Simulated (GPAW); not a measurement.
**Near-edge structure at the As K edge of As on a P site in NbPS**

Aim: near-edge spectra at the defect, next to it and farther off in As on a P site in NbPS.

Calculated with GPAW 26.7.0; X-ray absorption from dipole matrix elements to empty bands, plane-wave PAW LDA.

### 1. The structure

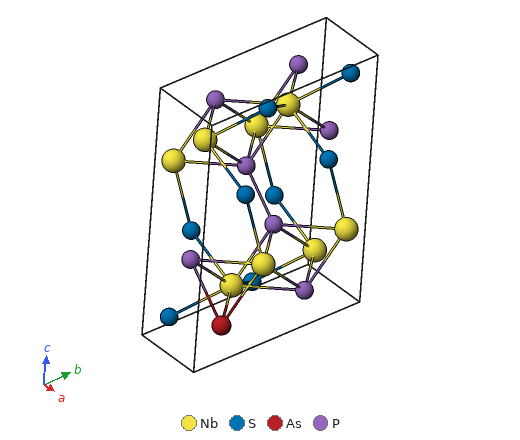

Start, viewed slightly off an axis; niobium yellow, sulfur blue, arsenic red, phosphorus purple.

The cell holds 24 atoms: 8 Nb, 8 S, 1 As and 7 P. Its edges and angles: a = 6.620 Å, b = 6.876 Å, c = 9.406 Å, α = 79.5°, β = 75.5°, γ = 105.1°. It derives from NbPS. As on a P site, neutral, in a 24-site supercell of NbPS.

### 2. Relaxation

The cell was built by hand, so its atoms are relaxed first: near-edge features follow bond lengths closely.

Input file relax.py:

```python
import numpy as np
from ase import Atoms
from ase.parallel import parprint, paropen
from gpaw import GPAW, PW, FermiDirac, Mixer, MixerDif, setup_paths
from ase.optimize import BFGS

atoms = Atoms('Nb8S8AsP7',
    cell=[[1.719, 2.3625, 5.94],
     [-6.876, 0, 0],
     [-1.719, -7.0875, 5.94]],
    scaled_positions=[[0.4348, 0.1558, 0.8116],
     [0.9348, 0.4058, 0.3116],
     [0.4348, 0.6558, 0.8116],
     [0.9348, 0.9058, 0.3116],
     [0.5652, 0.8442, 0.1884],
     [0.0652, 0.0942, 0.6884],
     [0.5652, 0.3442, 0.1884],
     [0.0652, 0.5942, 0.6884],
     [0.318, 0.053, 0.106],
     [0.818, 0.303, 0.606],
     [0.318, 0.553, 0.106],
     [0.818, 0.803, 0.606],
     [0.182, 0.197, 0.394],
     [0.682, 0.447, 0.894],
     [0.182, 0.697, 0.394],
     [0.682, 0.947, 0.894],
     [0.8825, 0.19125, 0.1175],
     [0.3825, 0.44125, 0.6175],
     [0.8825, 0.69125, 0.1175],
     [0.3825, 0.94125, 0.6175],
     [0.1175, 0.80875, 0.8825],
     [0.6175, 0.05875, 0.3825],
     [0.1175, 0.30875, 0.8825],
     [0.6175, 0.55875, 0.3825]],
    pbc=True)
atoms.calc = GPAW(legacy_gpaw=True, mode=PW(400), xc='LDA', setups={},
    kpts={'size': (3, 3, 2), 'gamma': True}, occupations=FermiDirac(0.08),
    charge=0, mixer=Mixer(0.1, 5, 50), maxiter=150,
    convergence={'density': 0.0001}, txt='relax.txt')
steps = []
opt = BFGS(atoms, logfile='-')
opt.attach(lambda: steps.append([atoms.get_potential_energy(), float(np.linalg.norm(atoms.get_forces(), axis=1).max())]))
done = opt.run(fmax=0.06, steps=35)
out = dict(done=bool(done), steps=steps, frac=atoms.get_scaled_positions().tolist())
import json
with paropen('out.json', 'w') as f:
    json.dump(out, f)
```

Command:

```sh
> OMP_NUM_THREADS=1 mpirun -n 4 gpaw python relax.py
```

Numbers of over 12 decimals in the logs are rounded to 6 here.

The program printed:

```text
Input parameters:
  convergence: {density: 0.0001}
  kpts: {gamma: True,
         size: (3, 3, 2)}
  maxiter: 150
  mixer: {backend: pulay,
          beta: 0.1,
          method: separate,
          nmaxold: 5,
          weight: 50}
  mode: {ecut: 400.0,
         name: pw}
  occupations: {fixmagmom: False,
                name: fermi-dirac,
                width: 0.08}

Initialize ...

[... PAW data sets ...]

[...]
Forces in eV/Ang:
[...]
22 P     0.00682    0.00604    0.00598
 23 P     0.00126    0.01441   -0.01823
Step     Time          Energy          fmax
BFGS:    0 22:51:02     -199.003193        1.714628
BFGS:    1 22:51:57     -199.092515        1.243426
BFGS:    2 22:53:00     -199.210316        0.165964
BFGS:    3 22:53:42     -199.214820        0.143036
[...]
BFGS:    7 22:56:23     -199.224797        0.060406
BFGS:    8 22:56:56     -199.225493        0.045981
[key lines of the parts left out:]
Converged after 7 iterations.
Dipole moment: (2.078529, 1.465347, 0.627308) |e|*Ang
Free energy:   -199.225493
Fermi level: 10.34423
```

Elapsed: 7.3 min, on 4 MPI ranks of Arm Neoverse V1, shared host; peak memory 0.36 GiB; 29 min of CPU time.

In 8 steps the energy fell by 209 meV (energies extrapolated to zero smearing) and the largest force to 0.046 eV/Å. Atom 23 (P; the text counts from 1, the script from 0) is among those that moved most, by 0.11 Å.

### 3. Ground state of the crystal

The ground state comes first: it tells whether the system has a gap, which decides how the excited electron is treated.

Input file scf.py:

```python
import numpy as np
from ase import Atoms
from ase.parallel import parprint, paropen
from gpaw import GPAW, PW, FermiDirac, Mixer, MixerDif, setup_paths
from gpaw.test import gen
setup_paths.insert(0, '.')
gen('As', name='nch1s', xcname='LDA', corehole=(1, 0, 0), write_xml=True)
from gpaw.mpi import world
world.barrier()

atoms = Atoms('Nb8S8AsP7',
    cell=[[1.719, 2.3625, 5.94],
     [-6.876, 0, 0],
     [-1.719, -7.0875, 5.94]],
    scaled_positions=[[0.4389365, 0.1550697, 0.8121103],
     [0.9349097, 0.4096436, 0.3167719],
     [0.4390824, 0.6586235, 0.8114366],
     [0.935535, 0.8997031, 0.3165202],
     [0.5592277, 0.8376263, 0.1882476],
     [0.064349, 0.0928548, 0.6856598],
     [0.5579044, 0.3471756, 0.1890517],
     [0.0641046, 0.596249, 0.6862044],
     [0.3194678, 0.0515825, 0.1078028],
     [0.8187376, 0.3028114, 0.6080747],
     [0.3153435, 0.5528392, 0.1063914],
     [0.8182269, 0.8019409, 0.6071257],
     [0.1780631, 0.1969027, 0.3936996],
     [0.6802012, 0.4478313, 0.8940921],
     [0.1824085, 0.696816, 0.3948979],
     [0.6816566, 0.9463516, 0.8937638],
     [0.8851779, 0.1923173, 0.1157401],
     [0.3823567, 0.4407547, 0.6185496],
     [0.8795207, 0.689504, 0.1212217],
     [0.3814398, 0.9406514, 0.6195491],
     [0.1190395, 0.8099779, 0.8802547],
     [0.6177663, 0.0592316, 0.3812401],
     [0.1286506, 0.3143953, 0.8705649],
     [0.6180469, 0.5592172, 0.3808866]],
    pbc=True)
atoms.calc = calc = GPAW(legacy_gpaw=True, mode=PW(400), xc='LDA', setups={16: 'nch1s'},
    kpts={'size': (3, 3, 2), 'gamma': True}, occupations=FermiDirac(0.05),
    charge=0, mixer=Mixer(0.1, 5, 50), maxiter=150,
    convergence={'density': 0.0001}, txt='scf.txt')
energy = atoms.get_potential_energy() + calc.get_reference_energy()
ef = calc.get_fermi_level()
out = dict(energy=energy, fermi=ef, forces=atoms.get_forces().tolist())
parprint(f'all-electron energy {energy:.4f} eV, Fermi level {ef:.4f} eV')
ev = np.array([[calc.get_eigenvalues(k, s) for k in range(len(calc.get_ibz_k_points()))] for s in range(calc.get_number_of_spins())])
out['homo'], out['lumo'], out['counts'] = ev[ev < ef].max(), ev[ev > ef].min(), sorted(set((ev < ef).sum((0, 2)).tolist()))
out['filled'] = (ev[:, 0] < ef).sum(1).tolist()
import json
with paropen('out.json', 'w') as f:
    json.dump(out, f)
```

Command:

```sh
> OMP_NUM_THREADS=1 mpirun -n 4 gpaw python scf.py
```

The program printed:

```text
Input parameters:
  convergence: {density: 0.0001}
  kpts: {gamma: True,
         size: (3, 3, 2)}
  maxiter: 150
  mixer: {backend: pulay,
          beta: 0.1,
          method: separate,
          nmaxold: 5,
          weight: 50}
  mode: {ecut: 400.0,
         name: pw}
  occupations: {fixmagmom: False,
                name: fermi-dirac,
                width: 0.05}
  setups: {16: nch1s}

Initialize ...

[... PAW data sets ...]

Reference energy: -1043289.060482  # eV

Spin-paired calculation

[... convergence settings ...]
Symmetries present (total): 1
  [... symmetry matrices ...]

18 k-points: 3 x 3 x 2 Monkhorst-Pack grid + [0.000000,0.000000,1/4]
10 k-points in the irreducible part of the Brillouin zone
       k-points in crystal coordinates                weights
   0:     0.00000000    0.00000000    0.00000000          1/18
   1:     0.00000000    0.00000000    0.50000000          1/18
   2:     0.00000000    0.33333333    0.00000000          2/18
   3:     0.00000000    0.33333333    0.50000000          2/18
   4:     0.33333333   -0.33333333    0.00000000          2/18
   5:     0.33333333   -0.33333333    0.50000000          2/18
   6:     0.33333333    0.00000000    0.00000000          2/18
   7:     0.33333333    0.00000000    0.50000000          2/18
   8:     0.33333333    0.33333333    0.00000000          2/18
   9:     0.33333333    0.33333333    0.50000000          2/18

Wave functions: Plane wave expansion
  Cutoff energy: 400.000 eV
  Number of coefficients (min, max): 7004, 7043
  Pulay-stress correction: 0.000000 eV/Ang^3 (de/decut=0.000000)
  Using FFTW library
  Wavefunction extrapolation:
    Improved wavefunction reuse through dual PAW basis

Occupation numbers: Fermi-Dirac:
  width: 0.0500  # eV

Eigensolver
   Davidson(niter=2)

Densities:
  Coarse grid: 32*32*45 grid
  Fine grid: 64*64*90 grid
  Total Charge: 0.000000

Density mixing:
  Method: separate
  Backend: pulay
  Linear mixing parameter: 0.1
  old densities: 5
  Width of damping distribution: 1.1
  Damping of long wavelength oscillations: 50

[... Hamiltonian set-up ...]
Number of atoms: 24
Number of atomic orbitals: 168
Number of bands in calculation: 120
Number of valence electrons: 192
Bands to converge: occupied

... initialized

Initializing position-dependent things.

Density initialized from atomic densities
Creating initial wave functions:
  120 bands from LCAO basis set

        S     SNS     S Nb
                    P        As
                   P       P
            Nb Nb    Nb Nb
         P       P
       P        P
            NbS    S Nb     S

Atomic positions and initial magnetic moments

Positions:
   0 Nb    -1.707745   -4.718844    7.431218    ( 0.0000,  0.0000,  0.0000)
   1 Nb    -1.754131   -0.036397    7.434989    ( 0.0000,  0.0000,  0.0000)
   2 Nb    -5.168772   -4.713725    7.428083    ( 0.0000,  0.0000,  0.0000)
   3 Nb    -5.122272   -0.033135    7.437208    ( 0.0000,  0.0000,  0.0000)
   4 Nb    -5.121804   -0.013029    4.440003    ( 0.0000,  0.0000,  0.0000)
   5 Nb    -1.706503   -4.707589    4.455052    ( 0.0000,  0.0000,  0.0000)
   6 Nb    -1.753122   -0.021855    4.436919    ( 0.0000,  0.0000,  0.0000)
[...]
21 P     -0.000688   -1.242566    5.934098    ( 0.0000,  0.0000,  0.0000)
  22 P     -3.437133   -5.866192    5.935340    ( 0.0000,  0.0000,  0.0000)
  23 P     -3.437499   -1.239398    5.933665    ( 0.0000,  0.0000,  0.0000)

Unit cell:
           periodic     x           y           z      points  spacing
  1. axis:    yes    1.719000    2.362500    5.940000    32     0.1897
  2. axis:    yes   -6.876000    0.000000    0.000000    32     0.2001
  3. axis:    yes   -1.719000   -7.087500    5.940000    45     0.1951

  Lengths:   6.619665   6.876000   9.405914
  Angles:   79.469590  75.504981 105.051123

Effective grid spacing dv^(1/3) = 0.2031

iter:   1  -211.152630
iter:   2  -204.724289   -0.83  -1.04
iter:   3  -199.781826   -0.37  -1.14
iter:   4  -199.959517   -2.06  -1.34
iter:   5  -199.264045   -1.41  -1.40
iter:   6  -199.700709   -1.15  -1.84
iter:   7  -199.099536   -1.86  -1.77
iter:   8  -199.083777   -2.66  -2.27
iter:   9  -199.074328c  -4.03  -2.46
iter:  10  -199.073008c  -3.91  -2.71
iter:  11  -199.072322c  -4.56  -2.88
iter:  12  -199.071990c  -5.32  -2.94
iter:  13  -199.071244c  -4.90  -3.02
iter:  14  -199.071261c  -5.77  -3.65
iter:  15  -199.071261c  -5.95  -3.74
iter:  16  -199.071243c  -6.74  -3.80
iter:  17  -199.071227c  -7.02  -3.91
iter:  18  -199.071223c  -7.33  -4.11c
iter:  19  -199.071219c  -7.79c -4.51c

Converged after 19 iterations.

Dipole moment: (2.078019, 1.466307, 0.627186) |e|*Ang

Energy contributions relative to reference atoms: (reference = -1043289.060482)

Kinetic:        +99.016156
Potential:     -127.293351
External:        +0.000000
XC:            -169.866072
Entropy (-ST):   -0.124225
Local:           -0.865840
SIC:             +0.000000
--------------------------
Free energy:   -199.133332
Extrapolated:  -199.071219

Showing only first 2 kpts
 Kpt  Band  Eigenvalues  Occupancy
  0    94      9.88660    1.99982
  0    95     10.41900    0.42495
  0    96     10.42287    0.39959
  0    97     10.47233    0.16992

  1    94     10.06568    1.99369
  1    95     10.29905    1.49631
  1    96     10.57388    0.02407
  1    97     10.60838    0.01215

Fermi level: 10.35349

No gap
No difference between direct/indirect transitions

Forces in eV/Ang:
  0 Nb    0.00337   -0.03459   -0.03091
  1 Nb   -0.00431   -0.01924   -0.01189
  2 Nb    0.00479   -0.02623   -0.03681
  3 Nb    0.01384   -0.02301   -0.00883
  4 Nb    0.00264    0.01650    0.00116
  5 Nb   -0.00562    0.00852    0.05129
  6 Nb   -0.00979    0.00770   -0.00672
[...]
21 P     0.00003   -0.00361   -0.02110
 22 P     0.00880    0.00722   -0.00113
 23 P     0.00432    0.00897   -0.02336
Scalar-relativistic atomic LDA calculation for As (Arsenic, Z=33)
Core hole in 1s state (1s occupation: 2.0)
600 radial gridpoints.
|------------------------------------------------|
|------------------------------------------------|
[... the atom generator's iteration count ...]

Energy contributions:
-------------------------
Kinetic:    +2298.810624
XC:           -80.495842
Potential:  -4475.454781
-------------------------
Total:      -2257.139999

state      eigenvalue         ekin         rmax
-----------------------------------------------
1s^2.0 :  -429.649646   549.714764        0.030
2s^2.0 :   -54.524652   106.313752        0.170
2p^6.0 :   -47.885737   103.662753        0.136
3s^2.0 :    -6.960589    24.669262        0.522
3p^6.0 :    -4.903404    22.221985        0.521
3d^10.0:    -1.502997    17.049353        0.475
4s^2.0 :    -0.539904     3.098002        1.606
4p^3.0 :    -0.196323     1.805704        1.971
-----------------------------------------------
(units: Bohr and Hartree)

Generating PAW setup
Kinetic energy of the core from tauc = 2313.918695
Cutoffs:
rc(s)=2.000
rc(p)=2.000
rc(d)=2.000
rc(vbar)=1.800
rc(comp)=2.000
rc(nct)=2.000

Kinetic energy of the core states: 2287.197508
Charge: 0.0
Core electrons: 28.0
Valence electrons: 5.0
Pseudo-core charge: 1.220635
Shape function alpha=2.500
Pseudo-electron charge 6.693983
state    eigenvalue         norm
--------------------------------
4s(2) :    -0.539904     1.201804
*s    :     0.460096
4p(3) :    -0.196323     1.023247
*p    :     0.803677
*d    :     0.000000
--------------------------------

Diagonalizing with gridspacing h=0.050

state   all-electron     PAW
-------------------------------
4s:      -0.539904    -0.540221
4p:      -0.196323    -0.196570
*d:                    0.036990
*f:                    0.071517
-------------------------------
all-electron energy -1043488.1317 eV, Fermi level 10.3535 eV
```

Wall time 97 s (4 MPI ranks); peak memory 0.34 GiB.

The mesh shows no gap, so the system is treated as a metal and the core electron is put at the Fermi level (neutral cell).

### 4. Cell without a hole, the energy reference

The photon energy needs a difference of total energies, so the cell and mesh of the coming hole run are first run without a hole.

scf.py: that of step 3 with these lines changed.

```diff
@@ -40,3 +40,3 @@
 atoms.calc = calc = GPAW(legacy_gpaw=True, mode=PW(400), xc='LDA', setups={16: 'nch1s'},
-    kpts={'size': (3, 3, 2), 'gamma': True}, occupations=FermiDirac(0.05),
+    kpts={'size': (3, 2, 2), 'gamma': True}, occupations=FermiDirac(0.1),
     charge=0, mixer=Mixer(0.1, 5, 50), maxiter=150,
```

The program printed:

```text
Input parameters:
  convergence: {density: 0.0001}
  kpts: {gamma: True,
         size: (3, 2, 2)}
  maxiter: 150
  mixer: {backend: pulay,
          beta: 0.1,
          method: separate,
          nmaxold: 5,
          weight: 50}
  mode: {ecut: 400.0,
         name: pw}
  occupations: {fixmagmom: False,
                name: fermi-dirac,
                width: 0.1}
  setups: {16: nch1s}

Initialize ...

[...]
4s(2) :    -0.539904     1.201804
*s    :     0.460096
4p(3) :    -0.196323     1.023247
*p    :     0.803677
*d    :     0.000000
--------------------------------

Diagonalizing with gridspacing h=0.050

state   all-electron     PAW
-------------------------------
4s:      -0.539904    -0.540221
4p:      -0.196323    -0.196570
*d:                    0.036990
*f:                    0.071517
-------------------------------
all-electron energy -1043487.9851 eV, Fermi level 10.3350 eV
[key lines of the parts left out:]
Converged after 21 iterations.
Dipole moment: (2.093246, 1.476524, 0.623858) |e|*Ang
Free energy:   -199.166269
Fermi level: 10.33504
```

Elapsed: 81 s, on 4 MPI ranks; peak memory 0.4 GiB; 5.4 min of CPU time.

Reference energy: -1043487.985 eV with the cores included.

(Continued in part 2 of 3.)

[Banner, clock and machine lines of the logs are left out without a mark of their own.]

[Logs are printed without paths, hosts, clocks, repeated set-up lines and the standing remarks that a program may print on its own settings, such as how far it seeks lower states.]

[Hosts, paths, dates, database ids (printed as entryN), source tags and the programs' standing remarks are cut or masked in the printed files.]

[Lists of maxima count a maximum above −3 eV only where it reaches 4 % of the highest in the window and stands out from its surroundings by 2 % of it (1.5 % where it reaches 55 %); shoulders and weaker maxima are passed over, and of the rest the first, up to two pre-edge ones and the few strongest are named.]
